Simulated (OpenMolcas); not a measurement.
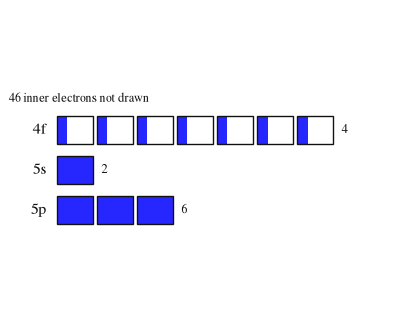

*The outer shells of the leading configuration of the lowest level: a box for each of the 2l + 1 orbitals, shaded by the share of the shell that is filled, with the electron count at the right.*

**Multiconfigurational calculation: Nd²⁺ (part 1 of 2)**

System: Nd²⁺, among 6 point charges of −0.5 e at 2.92 Å, trigonal prism (D3h), axial distortion 0.9, whose field is part of the energies.
Method: state-averaged CASSCF, active space 4 electrons in the shell 4f, basis ANO-RCC-VTZP, DKH2 scalar Hamiltonian, spin-orbit coupling by RASSI with atomic mean-field integrals (OpenMolcas).

## Input
```
&GATEWAY
Coord
1

Nd 0.0 0.0 0.0
Basis=ANO-RCC-VTZP
Group=NoSym
NoMove
AngMom=0.0 0.0 0.0
AMFI
XField
6 Angstrom 0
2.035357 0.000000 2.093734 -0.500000
-1.017678 1.762671 2.093734 -0.500000
-1.017678 -1.762671 2.093734 -0.500000
2.035357 0.000000 -2.093734 -0.500000
-1.017678 1.762671 -2.093734 -0.500000
-1.017678 -1.762671 -2.093734 -0.500000
&SEWARD
&RASSCF
FileOrb=start.orb
Symmetry=1
Spin=5
nActEl=4 0 0
Inactive=27
Ras2=7
CIRoot=35 35 1
SDav=35
CIMx=300
Iter=120 100
PrWF=0.3
OrbListing=Nothing
MaxOrb=0
>>> COPY $Project.JobIph JOB001
&RASSCF
FileOrb=start.orb
Symmetry=1
Spin=3
nActEl=4 0 0
Inactive=27
Ras2=7
CIRoot=162 162 1
SDav=210
CIMx=300
Iter=120 100
PrWF=0.3
OrbListing=Nothing
MaxOrb=0
CIOnly
>>> COPY $Project.JobIph JOB002
&RASSCF
FileOrb=start.orb
Symmetry=1
Spin=1
nActEl=4 0 0
Inactive=27
Ras2=7
CIRoot=162 162 1
SDav=196
CIMx=300
Iter=120 100
PrWF=0.3
OrbListing=Nothing
MaxOrb=0
CIOnly
>>> COPY $Project.JobIph JOB003
&RASSI
NrOfJobIphs=3 33 106 31
1 2 3 4 5 6 7 8 9 10 11 12 13 14 15 16 17 18 19 20 21 22 23 24 25 26 27
28 29 30 31 32 33
1 2 3 4 5 6 7 8 9 10 11 12 13 14 15 16 17 18 19 20 21 22 23 24 25 26 27
28 29 30 31 32 33 34 35 36 37 38 39 40 41 42 43 44 45 46 47 48 49 50 51
52 53 54 55 56 57 58 59 60 61 62 63 64 65 66 67 68 69 70 71 72 73 74 75
76 77 78 79 80 81 82 83 84 85 86 87 88 89 90 91 92 93 94 95 96 97 98 99
100 101 102 103 104 105 106
1 2 3 4 5 6 7 8 9 10 11 12 13 14 15 16 17 18 19 20 21 22 23 24 25 26 27
28 29 30 31
IphNames
JOB001
JOB002
JOB003
EJob
SpinOrbit
DIPRint=1.0
SOCoupling=1000.0
Subsets=2
Property=9
'ANGMOM' 1 'ANGMOM' 2 'ANGMOM' 3 'MLTPL  1' 1 'MLTPL  1' 2 'MLTPL  1' 3
'AMFI' 1 'AMFI' 2 'AMFI' 3
SOProperty=3
'ANGMOM' 1 'ANGMOM' 2 'ANGMOM' 3
```

The file start.orb holds starting orbitals from an earlier step. A driver script formed the levels outside the program, from RASSI's spin-orbit matrix and the active-space energies, averaged over the components of each term or state.

Run as:
```bash
OMP_NUM_THREADS=1 MOLCAS_MEM=2252 MOLCAS_PROJECT=a pymolcas a.inp > a.log  # once for each step of the input, in one work folder
```

## The program's output (extracts)
```
--- SEWARD ---
Basis set label: ND.ANO-RCC...8S7P5D3F2G1H.

      Electronic valence basis set:
      ------------------
      Associated Effective Charge  60.000000 au
      Associated Actual Charge     60.000000 au
      Nuclear Model: Point charge

      Shell  nPrim  nBasis  Cartesian Spherical Contaminant
         s      25       8        X
         p      22       7        X
         d      15       5                 X
         f      11       3                 X
         g       4       2                 X
         h       2       1                 X
                  Relativistic Douglas-Kroll-Hess integrals:
                    - DKH order of Hamiltonian: 2
                    - DKH order of Properties : 0
                  Atomic mean-field integrals
--- RASSCF ---
Wave function specifications:
      -----------------------------

      Number of closed shell electrons          54
      Number of electrons in active shells       4
      Max number of holes in RAS1 space          0
      Max nr of electrons in RAS3 space          0
      Number of inactive orbitals               27
      Number of active orbitals                  7
      Number of secondary orbitals              70
      Spin quantum number                      2.0
      State symmetry                             1
Orbital specifications:
      -----------------------

      Symmetry species                           1
                                                 a
      Frozen orbitals                            0
      Inactive orbitals                         27
      Active orbitals                            7
      RAS1 orbitals                              0
      RAS2 orbitals                              7
      RAS3 orbitals                              0
      Secondary orbitals                        70
      Deleted orbitals                           0
      Number of basis functions                104
      Number of CSFs                            35
      Number of root(s) required                35
      Iter CI   SX   CI       RASSCF       Energy    max ROT     max BLB   max BLB  Level Ln srch  Step   QN
          iter iter root      energy       change     param      element    value   shift minimum  type update
 Nr of preliminary CI iterations:   1
      Total energies have been shifted. Add                -9000.00 au
        1   1   11    0  -616.48482796    0.00E+00  -3.94E-02   24  37 1 -6.91E-02*  0.79   0.00    SX    NO
        2   1   10    0  -616.49454261   -9.71E-03* -6.26E-03   19  52 1 -3.04E-02*  0.69   0.00    SX    NO
        3   1   10    0  -616.49603157   -1.49E-03* -6.91E-03   15  37 1  1.07E-02*  0.73   0.00    SX    NO
        4   1    9    0  -616.49634680   -3.15E-04*  1.67E-03   23  56 1 -5.92E-03*  0.71   0.00    SX    NO
        5   1    9    0  -616.49641593   -6.91E-05* -9.62E-04   20  53 1  2.37E-03*  0.71   0.74    QN   YES
        6   1    8    0  -616.49643480   -1.89E-05* -1.25E-03   27  40 1  8.71E-04*  0.71   1.26    QN   YES
        7   1    7    0  -616.49643829   -3.49E-06*  1.41E-03   27  40 1  2.62E-04*  0.71   1.55    QN   YES
        8   1    7    0  -616.49643967   -1.38E-06* -1.11E-03   27  40 1 -1.95E-04*  0.71   1.45    QN   YES
        9   1    7    0  -616.49644023   -5.67E-07* -8.78E-04   27  40 1 -2.79E-04*  0.71   1.68    QN   YES
       10   1    7    0  -616.49644051   -2.80E-07*  2.15E-04   27  40 1 -1.49E-04*  0.71   1.32    QN   YES
       11   1    6    0  -616.49644057   -5.14E-08* -8.94E-05   26  47 1  4.72E-05   0.71   1.32    QN   YES
       12   1    6    0  -616.49644058   -1.01E-08*  6.20E-05   27  40 1  1.67E-05   0.71   1.45    QN   YES
       13   1    5    0  -616.49644058   -3.83E-09   5.76E-05   27  40 1  2.13E-05   0.71   1.62    QN   YES
      Convergence after 13 iterations
       14   1    5    0  -616.49644058   -1.94E-09   5.76E-05   25  51 1  1.11E-05   0.71   1.62    QN   YES
      Natural orbitals and occupation numbers for root  1
      sym 1:   0.730366   0.211533   0.836839   0.328590   0.836840   0.328590   0.727243
      Natural orbitals and occupation numbers for root  2
      sym 1:   0.964955   0.222137   0.421288   0.414514   0.777863   0.585486   0.613758
      Natural orbitals and occupation numbers for root  3
      sym 1:   0.620492   0.415175   0.964333   0.588759   0.411241   0.224976   0.775024
::    RASSCF root number  1 Total energy:  -9616.55742243
::    RASSCF root number  2 Total energy:  -9616.55737760
::    RASSCF root number  3 Total energy:  -9616.55737760
::    RASSCF root number  4 Total energy:  -9616.55724201
::    RASSCF root number  5 Total energy:  -9616.55724201
::    RASSCF root number  6 Total energy:  -9616.55702384
::    RASSCF root number  7 Total energy:  -9616.55701174
::    RASSCF root number  8 Total energy:  -9616.55672669
::    RASSCF root number  9 Total energy:  -9616.55672669
::    RASSCF root number 10 Total energy:  -9616.55643772
::    RASSCF root number 11 Total energy:  -9616.55643772
::    RASSCF root number 12 Total energy:  -9616.55631367
::    RASSCF root number 13 Total energy:  -9616.55631366
::    RASSCF root number 14 Total energy:  -9616.49725001
::    RASSCF root number 15 Total energy:  -9616.49724325
::    RASSCF root number 16 Total energy:  -9616.49646074
::    RASSCF root number 17 Total energy:  -9616.49638968
::    RASSCF root number 18 Total energy:  -9616.49638968
::    RASSCF root number 19 Total energy:  -9616.49608352
::    RASSCF root number 20 Total energy:  -9616.49608352
::    RASSCF root number 21 Total energy:  -9616.49603655
::    RASSCF root number 22 Total energy:  -9616.46198140
::    RASSCF root number 23 Total energy:  -9616.46197348
::    RASSCF root number 24 Total energy:  -9616.46195178
::    RASSCF root number 25 Total energy:  -9616.46195178
::    RASSCF root number 26 Total energy:  -9616.46183345
::    RASSCF root number 27 Total energy:  -9616.46183345
::    RASSCF root number 28 Total energy:  -9616.46177135
::    RASSCF root number 29 Total energy:  -9616.46172391
::    RASSCF root number 30 Total energy:  -9616.46172391
--- RASSCF ---
Wave function specifications:
      -----------------------------

      Number of closed shell electrons          54
      Number of electrons in active shells       4
      Max number of holes in RAS1 space          0
      Max nr of electrons in RAS3 space          0
      Number of inactive orbitals               27
      Number of active orbitals                  7
      Number of secondary orbitals              70
      Spin quantum number                      1.0
      State symmetry                             1
Orbital specifications:
      -----------------------

      Symmetry species                           1
                                                 a
      Frozen orbitals                            0
      Inactive orbitals                         27
      Active orbitals                            7
      RAS1 orbitals                              0
      RAS2 orbitals                              7
      RAS3 orbitals                              0
      Secondary orbitals                        70
      Deleted orbitals                           0
      Number of basis functions                104
      Number of CSFs                           210
      Number of root(s) required               162
      Iter CI   SX   CI       RASSCF       Energy    max ROT     max BLB   max BLB  Level Ln srch  Step   QN
          iter iter root      energy       change     param      element    value   shift minimum  type update
 Nr of preliminary CI iterations:   1
        1   1    0    0 -9616.41480686    0.00E+00   0.00E+00   33  67 1 -7.16E-03*  0.00   0.00    SX    NO
      Natural orbitals and occupation numbers for root  1
      sym 1:   0.607741   0.577424   0.523095   0.583685   0.523057   0.577424   0.607573
      Natural orbitals and occupation numbers for root  2
      sym 1:   0.607741   0.577424   0.523057   0.583685   0.523095   0.577424   0.607573
      Natural orbitals and occupation numbers for root  3
      sym 1:   0.602204   0.547781   0.601484   0.497690   0.601484   0.547781   0.601577
::    RASSCF root number  1 Total energy:  -9616.48556058
::    RASSCF root number  2 Total energy:  -9616.48556058
::    RASSCF root number  3 Total energy:  -9616.48553325
::    RASSCF root number  4 Total energy:  -9616.48553316
::    RASSCF root number  5 Total energy:  -9616.48546445
::    RASSCF root number  6 Total energy:  -9616.48546445
::    RASSCF root number  7 Total energy:  -9616.48538356
::    RASSCF root number  8 Total energy:  -9616.48538356
::    RASSCF root number  9 Total energy:  -9616.48531074
::    RASSCF root number 10 Total energy:  -9616.48530395
::    RASSCF root number 11 Total energy:  -9616.48524548
::    RASSCF root number 12 Total energy:  -9616.48524548
::    RASSCF root number 13 Total energy:  -9616.48520498
::    RASSCF root number 14 Total energy:  -9616.48520498
::    RASSCF root number 15 Total energy:  -9616.48519083
::    RASSCF root number 16 Total energy:  -9616.46623836
::    RASSCF root number 17 Total energy:  -9616.46612647
::    RASSCF root number 18 Total energy:  -9616.46612647
::    RASSCF root number 19 Total energy:  -9616.46580278
::    RASSCF root number 20 Total energy:  -9616.46580278
::    RASSCF root number 21 Total energy:  -9616.46531927
::    RASSCF root number 22 Total energy:  -9616.46531468
::    RASSCF root number 23 Total energy:  -9616.46479228
::    RASSCF root number 24 Total energy:  -9616.46479228
::    RASSCF root number 25 Total energy:  -9616.46444717
::    RASSCF root number 26 Total energy:  -9616.46444717
::    RASSCF root number 27 Total energy:  -9616.45839677
::    RASSCF root number 28 Total energy:  -9616.45827738
::    RASSCF root number 29 Total energy:  -9616.45827738
::    RASSCF root number 30 Total energy:  -9616.45791831
--- RASSCF ---
Wave function specifications:
      -----------------------------

      Number of closed shell electrons          54
      Number of electrons in active shells       4
      Max number of holes in RAS1 space          0
      Max nr of electrons in RAS3 space          0
      Number of inactive orbitals               27
      Number of active orbitals                  7
      Number of secondary orbitals              70
      Spin quantum number                      0.0
      State symmetry                             1
Orbital specifications:
      -----------------------

      Symmetry species                           1
                                                 a
      Frozen orbitals                            0
      Inactive orbitals                         27
      Active orbitals                            7
      RAS1 orbitals                              0
      RAS2 orbitals                              7
      RAS3 orbitals                              0
      Secondary orbitals                        70
      Deleted orbitals                           0
      Number of basis functions                104
      Number of CSFs                           196
      Number of root(s) required               162
      Iter CI   SX   CI       RASSCF       Energy    max ROT     max BLB   max BLB  Level Ln srch  Step   QN
          iter iter root      energy       change     param      element    value   shift minimum  type update
 Nr of preliminary CI iterations:   1
        1   1    0    0 -9616.35417490    0.00E+00   0.00E+00   33  67 1 -1.23E-02*  0.00   0.00    SX    NO
      Natural orbitals and occupation numbers for root  1
      sym 1:   0.781869   0.644541   0.644541   0.137472   0.504710   0.504711   0.782156
      Natural orbitals and occupation numbers for root  2
      sym 1:   0.781869   0.644541   0.644541   0.137472   0.504711   0.504710   0.782156
      Natural orbitals and occupation numbers for root  3
      sym 1:   0.891984   0.683456   0.185077   0.685049   0.185078   0.685049   0.684307
::    RASSCF root number  1 Total energy:  -9616.44288000
::    RASSCF root number  2 Total energy:  -9616.44288000
::    RASSCF root number  3 Total energy:  -9616.44241019
::    RASSCF root number  4 Total energy:  -9616.44241019
::    RASSCF root number  5 Total energy:  -9616.44196046
::    RASSCF root number  6 Total energy:  -9616.44196046
::    RASSCF root number  7 Total energy:  -9616.44157882
::    RASSCF root number  8 Total energy:  -9616.44157882
::    RASSCF root number  9 Total energy:  -9616.44128392
::    RASSCF root number 10 Total energy:  -9616.44128392
::    RASSCF root number 11 Total energy:  -9616.44107626
::    RASSCF root number 12 Total energy:  -9616.44107295
::    RASSCF root number 13 Total energy:  -9616.44093971
::    RASSCF root number 14 Total energy:  -9616.44093971
::    RASSCF root number 15 Total energy:  -9616.44086575
::    RASSCF root number 16 Total energy:  -9616.44086575
::    RASSCF root number 17 Total energy:  -9616.44084237
::    RASSCF root number 18 Total energy:  -9616.42884180
::    RASSCF root number 19 Total energy:  -9616.42867678
::    RASSCF root number 20 Total energy:  -9616.42867678
::    RASSCF root number 21 Total energy:  -9616.42815153
::    RASSCF root number 22 Total energy:  -9616.42815153
::    RASSCF root number 23 Total energy:  -9616.41948134
::    RASSCF root number 24 Total energy:  -9616.41922764
::    RASSCF root number 25 Total energy:  -9616.41922764
::    RASSCF root number 26 Total energy:  -9616.41858827
::    RASSCF root number 27 Total energy:  -9616.41858827
::    RASSCF root number 28 Total energy:  -9616.41788259
::    RASSCF root number 29 Total energy:  -9616.41787796
::    RASSCF root number 30 Total energy:  -9616.41752341
```

(Continued in part 2.) Outcome of the run: converged.

The OpenMolcas run behind this took 1.8 min of wall time on one thread (processor not recorded).
